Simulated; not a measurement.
CuF$_{2}$: single-point calculation

- system: CuF$_{2}$ (P2₁/c, 6 atoms in the cell)
- method: DFT PBE+U+D3(BJ), scalar-relativistic, plane waves, PAW, Ueff = 4 eV on Cu d, spin-polarised

The structure derives from an entry of the Crystallography Open Database. Figures and captions count atoms from 1; the log counts them from 0 in places.

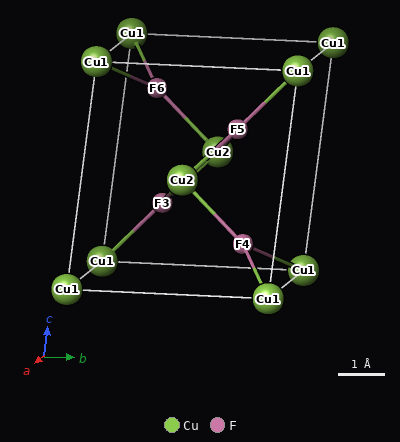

Fig. 1: The structure (ball-and-stick view of the cell of the calculation, seen slightly off an axis; atoms are numbered from 1 in the order of the input).

### Summary

```json
{"quantity": "outcome", "value": "converged"}
{"quantity": "space group (tolerance 0.01 Å)", "value": "P2₁/c (14)"}
{"quantity": "electrons treated", "value": "66"}
{"quantity": "free energy", "value": "−16481.3868 eV"}
{"quantity": "Fermi energy", "value": "5.985 eV"}
{"quantity": "gap on the k-point mesh", "value": "1.62 eV"}
{"quantity": "net moment of the cell", "value": "2.00 μB"}
{"quantity": "integrated absolute moment", "value": "2.06 μB"}
{"quantity": "pressure", "value": "4.29 GPa"}
{"quantity": "largest force (length of the vector)", "value": "0.277 eV/Å"}
{"quantity": "hardware", "value": "8 threads of Intel Xeon (Granite Rapids), 192 GiB of memory available, shared host"}
{"quantity": "wall time", "value": "1.8 s (CPU time 9.6 s)"}
{"quantity": "peak memory", "value": "0.51 GiB"}
```

### Input file
```yaml
crystal:
  lattice:
    - [3.32, 0.0, 0.0]
    - [0.0, 4.54, 0.0]
    - [-2.7868682953, 0.0, 4.5589330534]
  atoms:
    - { symbol: Cu, position: [0.0, 0.0, 0.0], spin: 1.0 }
    - { symbol: Cu, position: [0.0, 0.5, 0.5], spin: 1.0 }
    - { symbol: F, position: [0.256, 0.3, 0.3] }
    - { symbol: F, position: [0.744, 0.8, 0.2] }
    - { symbol: F, position: [0.744, 0.7, 0.7] }
    - { symbol: F, position: [0.256, 0.2, 0.8] }
basis:
  ecutwfc: 420
  ecutrho_ratio: 4
kpoints:
  mp_grid: { grid: [5, 3, 3] }
hamiltonian:
  xc: pbe
  hubbard: { sites: [{ species: Cu, l: d, u_eff: 4.0 }] }
  dispersion: d3bj
scf:
  occupations: { method: gaussian, width: 0.05 }
output:
  forces: true
  stress: true
  eigenvalues: true
  populations: true
  hubbard: { sites: [{ species: Cu, l: d }] }
magnetization:
  spin_polarized: true
```

Launch command:
```bash
dft run input.yaml --threads 8 --pin off --max-ram 22528MiB --backend cpu --events-out ev --progress --plain --runs-dir out
```

### Log
```
Cu: projections on atomic orbitals take those of the free atom [Ne] 3s2 3p6 3d10 4s1, of charge +0.00 (hamiltonian.pseudopotentials.projection_atoms); the dataset's partial waves leave at most 2.0e-6 of an orbital's norm unspanned inside its sphere
F: projections on atomic orbitals take those of the free atom [He] 2s2 2p5, of charge +0.00 (hamiltonian.pseudopotentials.projection_atoms); the dataset's partial waves leave at most 1.6e-8 of an orbital's norm unspanned inside its sphere
Engine: dft, x86_64-unknown-linux-gnu
Pseudopotentials: kind: paw
Pseudopotential: Cu, paw, valence charge 19, recommended cutoff 420 eV (normal), Cu.paw
Pseudopotential: F, paw, valence charge 7, recommended cutoff 420 eV (normal), F.paw
Functional definition: PBE
  parameter kappa = 0.804
  parameter beta = 0.06672455060314922
  exchange = pbe_x(kappa = kappa, mu = beta*pi^2/3)
  correlation = pbe_c(beta = beta)
Crystal: 6 atoms, lattice volume = 68.716 Å³
Basis set: ecut = 420 eV, 1353 PW (Γ), exchange–correlation on 48×64×72 points (8 copies of the dense FFT grid, shifted against one another)
Bands: 41, of which v1, the nominal top of the filled ones, is band 33 counted from 1 (32 counted from 0)
Symmetry: 4 space group operations
Space group: P21/c (ITA 14), of the structure as read, at distance tolerance 4.1e-5 Å
Magnetic group: BNS 14.75 (UNI 82), of the structure as read, at distance tolerance 4.1e-5 Å
k-points: 16 of 45
Non-local potential: Cu, projectors of the file, l = 0: 3, l = 1: 2, l = 2: 3, l = 3: 1
Non-local potential: F, projectors of the file, l = 0: 2, l = 1: 2, l = 2: 1
PAW form: soft (Blöchl's): semilocal exchange-correlation on the pseudo side does not see the compensation charge
PAW one-centre angular grid: Cu, 590 points (default); XC on 64 Gauss nodes
PAW one-centre angular grid: F, 110 points (default); XC on 64 Gauss nodes
Initial density: superposition of atomic densities (chi_scale 0.1, normalization cell, long waves kept (reshape's long-wave potential 0.01 eV rms))
Starting moments: Σ|m| = 2 μB on 2 of 6 sites
Initial wavefunctions: pseudopotential atomic-orbital guess
Functional: x = pbe(κ = 0.804, μ = 0.2195149727645171), c = pbe(β = 0.06672455060314922)
SCF iter   1: F=—  HF=-16488.562906 eV  |F-HF|=—  |Δ(HF+E_count)|=         —  Δρ=2.09e-1 (↑7.93e-2 ↓2.09e-1)  dr2=3.84e1  dr2_m=4.05e0  M=0.434 μB ∫|m|=0.452 μB  β_m=0.30  ethr=3.10e-3  ⟨swp⟩=5.5  Hψ=4801  notcnv=0  defer=2
preconditioner: auto → Kerker (q_TF=auto, 2.710 Å⁻¹)  [metal: Δε(μ)=0.031 eV  Ē_g=17.049 eV  σ=0.050 eV  W_gap=0.33  n_scr=22 (ndim 8)  ℏωp=31.7 eV  f_vac=0.126  D(μ)=5.95/eV (n_scr^D=70)]
spin=Collinear: Kerker preconditioning applied to the charge; magnetization (m = ρ↑ − ρ↓) channel mixes plain (no charge-response kernel on spin).
SCF iter   2: F=—  HF=-16480.503407 eV  |F-HF|=—  |Δ(HF+E_count)|=    8.06e0  Δρ=7.61e-2 (↑3.71e-2 ↓7.61e-2)  dr2=3.74e0  dr2_m=1.26e0  M=0.568 μB ∫|m|=0.589 μB  β_m=0.30  ethr=3.10e-3  ⟨swp⟩=3.0  Hψ=2949  notcnv=0  defer=88
SCF iter   3: F=—  HF=-16479.787975 eV  |F-HF|=—  |Δ(HF+E_count)|=   7.15e-1  Δρ=3.37e-2 (↑2.85e-2 ↓3.37e-2)  dr2=6.27e-1  dr2_m=3.53e-1  M=0.783 μB ∫|m|=0.802 μB  β_m=0.30  ethr=3.10e-3  ⟨swp⟩=2.9  Hψ=2354  notcnv=0  defer=90
SCF iter   4: F=—  HF=-16480.100866 eV  |F-HF|=—  |Δ(HF+E_count)|=   3.13e-1  Δρ=1.65e-2 (↑1.58e-2 ↓1.65e-2)  dr2=1.42e-1  dr2_m=9.36e-2  M=1.328 μB ∫|m|=1.341 μB  β_m=1.00  ethr=9.49e-4  ⟨swp⟩=2.7  Hψ=2817  notcnv=0  defer=90
SCF iter   5: F=—  HF=-16480.518719 eV  |F-HF|=—  |Δ(HF+E_count)|=   4.18e-1  Δρ=3.13e-2 (↑1.15e-2 ↓3.13e-2)  dr2=3.08e-1  dr2_m=2.24e-1  M=1.778 μB ∫|m|=1.816 μB  β_m=1.00  ethr=2.16e-4  ⟨swp⟩=2.2  Hψ=2132  notcnv=0  defer=90
SCF iter   6: F=—  HF=-16480.712320 eV  |F-HF|=—  |Δ(HF+E_count)|=   1.94e-1  Δρ=1.81e-2 (↑6.27e-3 ↓1.81e-2)  dr2=1.52e-1  dr2_m=4.59e-2  M=1.979 μB ∫|m|=2.038 μB  β_m=1.00  ethr=2.16e-4  ⟨swp⟩=2.5  Hψ=2357  notcnv=0  defer=90
SCF iter   7: F=—  HF=-16480.945818 eV  |F-HF|=—  |Δ(HF+E_count)|=   2.33e-1  Δρ=7.84e-3 (↑5.57e-3 ↓7.84e-3)  dr2=6.25e-2  dr2_m=1.29e-3  M=2.000 μB ∫|m|=2.068 μB  β_m=0.30  ethr=2.16e-4  ⟨swp⟩=3.0  Hψ=2155  notcnv=0  defer=90
Mixer restart at iter 7: flushing history
spin-set hold released at iteration 7 (site moments contracting): the magnetisation degrees of freedom join the quasi-Newton model from the next iteration; the mixer history was flushed
SCF iter   8: F=—  HF=-16481.107980 eV  |F-HF|=—  |Δ(HF+E_count)|=   1.62e-1  Δρ=6.13e-3 (↑2.23e-3 ↓6.13e-3)  dr2=1.17e-2  dr2_m=6.98e-3  M=2.000 μB ∫|m|=2.079 μB  β_m=0.65  ethr=9.47e-5  ⟨swp⟩=2.2  Hψ=2237  notcnv=0  defer=95
SCF iter   9: F=—  HF=-16481.324634 eV  |F-HF|=—  |Δ(HF+E_count)|=   2.17e-1  Δρ=8.52e-3 (↑2.09e-3 ↓8.52e-3)  dr2=2.84e-2  dr2_m=1.51e-2  M=2.000 μB ∫|m|=2.090 μB  β_m=0.82  ethr=1.77e-5  ⟨swp⟩=2.0  Hψ=2432  notcnv=0  defer=95
SCF iter  10: F=—  HF=-16481.401088 eV  |F-HF|=—  |Δ(HF+E_count)|=   7.65e-2  Δρ=6.21e-3 (↑3.20e-3 ↓6.21e-3)  dr2=3.86e-2  dr2_m=2.48e-3  M=2.000 μB ∫|m|=2.094 μB  β_m=0.75  ethr=1.77e-5  ⟨swp⟩=2.0  Hψ=2437  notcnv=0  defer=95
SCF iter  11: F=—  HF=-16481.387305 eV  |F-HF|=—  |Δ(HF+E_count)|=   1.38e-2  Δρ=1.55e-3 (↑5.75e-4 ↓1.55e-3)  dr2=2.87e-3  dr2_m=2.84e-4  M=2.000 μB ∫|m|=2.090 μB  β_m=0.77  ethr=1.77e-5  ⟨swp⟩=2.0  Hψ=2686  notcnv=0  defer=95
SCF iter  12: F=—  HF=-16481.386730 eV  |F-HF|=—  |Δ(HF+E_count)|=   5.75e-4  Δρ=3.42e-4 (↑2.79e-4 ↓3.42e-4)  dr2=1.93e-4  dr2_m=6.23e-6  M=2.000 μB ∫|m|=2.088 μB  β_m=0.88  ethr=4.35e-6  ⟨swp⟩=2.2  Hψ=1856  notcnv=0  defer=95
SCF iter  13: F=—  HF=-16481.386812 eV  |F-HF|=—  |Δ(HF+E_count)|=   8.23e-5  Δρ=2.55e-4 (↑8.12e-5 ↓2.55e-4)  dr2=4.13e-5  dr2_m=6.91e-6  M=2.000 μB ∫|m|=2.088 μB  β_m=0.93  ethr=2.92e-7  ⟨swp⟩=2.0  Hψ=1887  notcnv=0  defer=95
SCF iter  14: F=—  HF=-16481.386821 eV  |F-HF|=—  |Δ(HF+E_count)|=   9.19e-6  Δρ=6.62e-5 (↑2.15e-5 ↓6.62e-5)  dr2=3.26e-6  dr2_m=5.00e-7  M=2.000 μB ∫|m|=2.088 μB  β_m=0.96  ethr=6.26e-8  ⟨swp⟩=2.0  Hψ=2033  notcnv=0  defer=95
SCF iter  15: F=—  HF=-16481.386826 eV  |F-HF|=—  |Δ(HF+E_count)|=   5.12e-6  Δρ=2.34e-5 (↑8.27e-6 ↓2.34e-5)  dr2=3.09e-7  dr2_m=6.86e-8  M=2.000 μB ∫|m|=2.088 μB  β_m=0.98  ethr=4.93e-9  ⟨swp⟩=2.0  Hψ=2052  notcnv=0  defer=95
SCF iter  16: F=—  HF=-16481.386827 eV  |F-HF|=—  |Δ(HF+E_count)|=   9.60e-7  Δρ=1.39e-5 (↑6.10e-6 ↓1.39e-5)  dr2=2.24e-7  dr2_m=1.48e-8  M=2.000 μB ∫|m|=2.088 μB  β_m=0.99  ethr=1.52e-10  ⟨swp⟩=9.8  Hψ=6222  notcnv=0
SCF iter  17: F=-16481.386827 eV  HF=-16481.386827 eV  |F-HF|=7.17e-9  |Δ(HF+E_count)|=   6.40e-8  Δρ=4.48e-6 (↑2.15e-6 ↓4.48e-6)  dr2=1.86e-8  dr2_m=1.57e-9  M=2.000 μB ∫|m|=2.088 μB  ethr=1.52e-10  ⟨swp⟩=3.3  Hψ=4735  notcnv=0
SCF 1 converged in 17 iterations: F = -16481.386827 eV  dr2 = 1.86e-8
  greatest PAW one-centre occupation: 1.000 electrons in one spin orbital (limit 2), on the Cu atom at site 1 (counted from 0), in its partial waves of l = 0
```

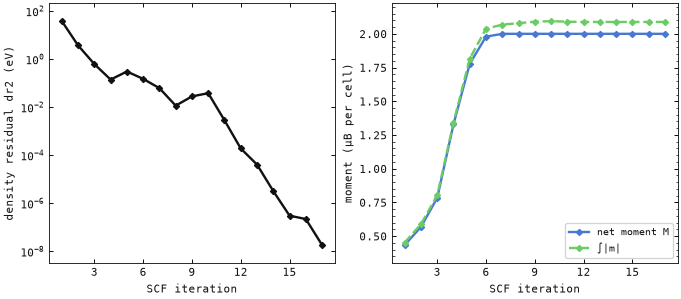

Fig. 2: Convergence of the self-consistent field: density residual dr2 and magnetic moment against the SCF iteration. The residual falls unevenly and jumps up by a factor of two or more 2 times on the way down. The net moment goes from 0.4 to 2.0 μB per cell.

```
SCF converged after 17 iterations
Magnetization: 2.0000 μB (34.0000 up, 32.0000 down)
Absolute magnetization: 2.0550 μB (∫|ρ↑−ρ↓|, with the PAW one-centre terms)
Spin contamination: 0.0010 ħ² per cell (⟨S²⟩ above its minimum at these occupations)
Per-site moments (μB) at R_I (Å): [(0.7727842016070671, 0.786599133130013), (0.7727842016070672, 0.7865991331300128), (0.10152610101258133, 0.786599133130013), (0.10152610101258133, 0.786599133130013), (0.10152610101258124, 0.7865991331300128), (0.10152610101258135, 0.786599133130013)]
Free energy (F): -16481.386827 eV
Harris-Foulkes:  -16481.386827 eV  (|F-HF|=7.17e-9)
Internal energy: -16481.386827 eV  (E = F + TS)
E sigma→0 (E₀):  -16481.386827 eV
Fermi energy:    5.984847 eV
--- Per-component energies (eV) ---
  E_band       = -1229.720729
  E_kinetic    = 1413.856663
  E_local      = -12620.217283  (includes V_loc(G=0)·N_el)
  E_nonlocal   = 1074.286220
  E_hartree    = 5362.798626
  E_xc         = -492.894703
  E_vxc        = -632.966780  (∫ρ·V_xc dr)
  E_hubbard    = 0.954128  (on-site DFT+U / exact-exchange correction)
  E_vhub       = -34.877248  (the Hubbard potential's part of the band-sum identity)
  E_paw        = -4122.455657  (= ΣΔE_a)
  E_vpaw       = -1155.406583  (= ΣTr[D̂ρ^β])
  E_aug_tail   = 0.008885  (compensation charges beyond the density's cutoff)
  E_ewald      = -7096.843550
  E_disp       = -0.880156  (pairwise vdW)
  E_smearing   = -0.000000  (= −TS)
  E_closure    = -0.000000  (closes the sum)
  Σ components = -16481.386827   (vs F -16481.386827, Δ=0.00e0)
--- Forces (eV/Å), atoms counted from 1 ---
  atom   1  Cu    -0.00000000    -0.00000000     0.00000000
  atom   2  Cu     0.00000000     0.00000000     0.00000000
  atom   3  F      0.22497387    -0.11524385    -0.11391850
  atom   4  F     -0.22497387    -0.11524385     0.11391850
  atom   5  F     -0.22497387     0.11524385     0.11391850
  atom   6  F      0.22497387     0.11524385    -0.11391850
  max |Σ_I F_I| component: 5.55e-17 eV/Å
--- Stress (GPa, compression-positive) ---
        5.206616       0.000000      -0.740827
        0.000000       3.972474      -0.000000
       -0.740730      -0.000000       3.705026
  P = ⅓ Tr σ = 4.2947 GPa (42.947 kbar)
--- Band table (eV; the first three rows and the last of 32) ---
  k-point 0 ↑: bands = ["-106.6850", "-106.6849", "-64.6167", "-64.6164", "-64.5123", "-64.5122", "-62.9545", "-62.9544", "-17.0614", "-16.3083", "-16.2520", "-16.2439", "-1.7011", "-1.3744", "-0.2955", "-0.0280", "0.2407", "1.0738", "1.4657", "1.4756", "1.5269", "1.9201", "1.9377", "2.0623", "2.0652", "2.7174", "2.9449", "3.3621", "3.3744", "3.6719", "3.8506", "4.5752", "4.6193", "5.1155", "9.5058", "14.9895", "15.1155", "15.7879", "19.0883", "19.8507", "20.1124"]
  k-point 1 ↑: bands = ["-106.6849", "-106.6849", "-64.6167", "-64.6165", "-64.5123", "-64.5122", "-62.9545", "-62.9545", "-16.8847", "-16.5108", "-16.2503", "-16.2482", "-1.3660", "-0.8450", "-0.5071", "0.1747", "0.2847", "0.5620", "0.6615", "1.0723", "1.2933", "1.6138", "2.3819", "2.4213", "2.5960", "2.9840", "3.0085", "3.1680", "3.4841", "3.6113", "3.8283", "4.4268", "4.5141", "4.7301", "10.8607", "13.3662", "15.5530", "16.2089", "19.0688", "19.4102", "20.5950"]
  k-point 2 ↑: bands = ["-106.6849", "-106.6849", "-64.6167", "-64.6165", "-64.5123", "-64.5122", "-62.9545", "-62.9545", "-16.8834", "-16.5076", "-16.2536", "-16.2495", "-1.3406", "-0.8694", "-0.4067", "0.2467", "0.3336", "0.3983", "0.4394", "1.0325", "1.4487", "1.5278", "2.3919", "2.5933", "2.6791", "2.8072", "3.0563", "3.1436", "3.4887", "3.5903", "3.8286", "4.4535", "4.4977", "4.7867", "10.8681", "13.3746", "15.6251", "16.0896", "19.0228", "19.3805", "20.5592"]
  k-point 15 ↓: bands = ["-105.6338", "-105.6337", "-63.2475", "-63.2474", "-63.2069", "-63.2068", "-62.5836", "-62.5836", "-16.4117", "-16.2115", "-16.1371", "-16.0477", "-0.1908", "0.1206", "0.4241", "0.6155", "0.7955", "1.2340", "1.4183", "1.6941", "1.8574", "1.8684", "2.5522", "2.5856", "2.9014", "3.0327", "3.3746", "3.5034", "3.9082", "3.9790", "4.0716", "4.1986", "7.2941", "7.6396", "13.5672", "15.2408", "16.0505", "16.7156", "18.7343", "19.3871", "19.4668"]
Occupation matrices written to [file]
--- Löwdin populations: 6 sites ---
  site symbol       q [e]    m [muB]
     0     Cu     17.6306     0.7411
     1     Cu     17.6306     0.7411
     2      F      7.6179     0.1247
     3      F      7.6179     0.1247
     4      F      7.6179     0.1247
     5      F      7.6179     0.1247
  spilling = 0.004048 (of n_electrons = 66.000000)
--- Occupation matrices: 2 shells (run DFT+U table (all-electron-ortho-atomic); ε = 7.14e-3) ---
  Cu0 d_3D: site group Ci (-1)
  Cu0 d_3D up     Tr n = 4.9728  λ = 0.990 0.993 0.995 0.997 0.997  [5× z2 0.20 Ag(1.00)]
  Cu0 d_3D dn     Tr n = 4.2236  λ = 0.249 0.987 0.995 0.996 0.997  [yz 0.54 Ag(1.00) | xy 0.43 Ag(1.00) | 3× z2 0.31 Ag(1.00)]
  Cu1 d_3D: site group Ci (-1)
  Cu1 d_3D up     Tr n = 4.9728  λ = 0.990 0.993 0.995 0.997 0.997  [5× z2 0.20 Ag(1.00)]
  Cu1 d_3D dn     Tr n = 4.2236  λ = 0.249 0.987 0.995 0.996 0.997  [yz 0.54 Ag(1.00) | xy 0.43 Ag(1.00) | 3× z2 0.31 Ag(1.00)]
  Tr n, λ and their labels are of the run-group-symmetrised matrices; stabiliser: 4 of 8 elements of G0×{1,Θ} (closed), max defect 4.7e-15 at τ = 1.5e-3
```

### File populations.tsv
```
# site	symbol	l	j	q_up	q_dn
# orbitals = lowdin
# n_electrons = 66.000000
# spilling = 0.004048
# projection_atom_Cu: [Ne] 3s2 3p6 3d10 4s1
# projection_atom_F: [He] 2s2 2p5
0	Cu	0_3S	-	0.999447	0.999452
0	Cu	0_4S	-	0.213336	0.215384
0	Cu	1_3P	-	2.999488	2.999498
0	Cu	2_3D	-	4.973610	4.230426
1	Cu	0_3S	-	0.999447	0.999452
1	Cu	0_4S	-	0.213336	0.215384
1	Cu	1_3P	-	2.999488	2.999498
1	Cu	2_3D	-	4.973610	4.230426
2	F	0_2S	-	0.966309	0.957162
2	F	1_2P	-	2.904961	2.789449
3	F	0_2S	-	0.966309	0.957162
3	F	1_2P	-	2.904961	2.789449
4	F	0_2S	-	0.966309	0.957162
4	F	1_2P	-	2.904961	2.789449
5	F	0_2S	-	0.966309	0.957162
5	F	1_2P	-	2.904961	2.789449
```

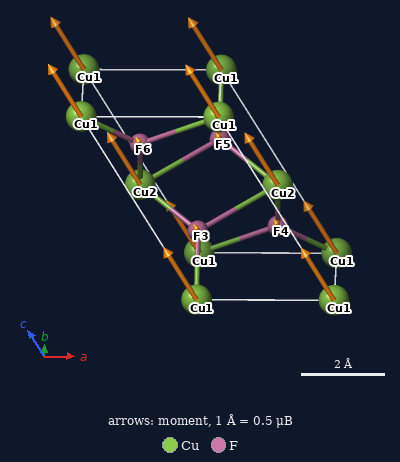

Fig. 3: Magnetic moments of the sites as orange arrows (ball-and-stick view of the cell of the calculation, seen at an oblique angle; atoms are numbered from 1 in the order of the input); small moments hardly show. The run is collinear, so the axis drawn is arbitrary. Site moments: Cu1, Cu2 (0.77 μB); all 4 F atoms (0.10 μB). They are counted near the atoms and needn't add up to the moment of the cell.

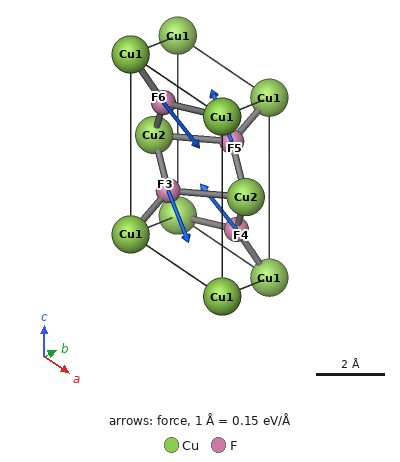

Fig. 4: Forces on the atoms as blue arrows (ball-and-stick view of the cell of the calculation, seen slightly off an axis; atoms are numbered from 1 in the order of the input). The largest act on all 4 F atoms (0.28 eV/Å). The geometry is not a stationary point of this energy.
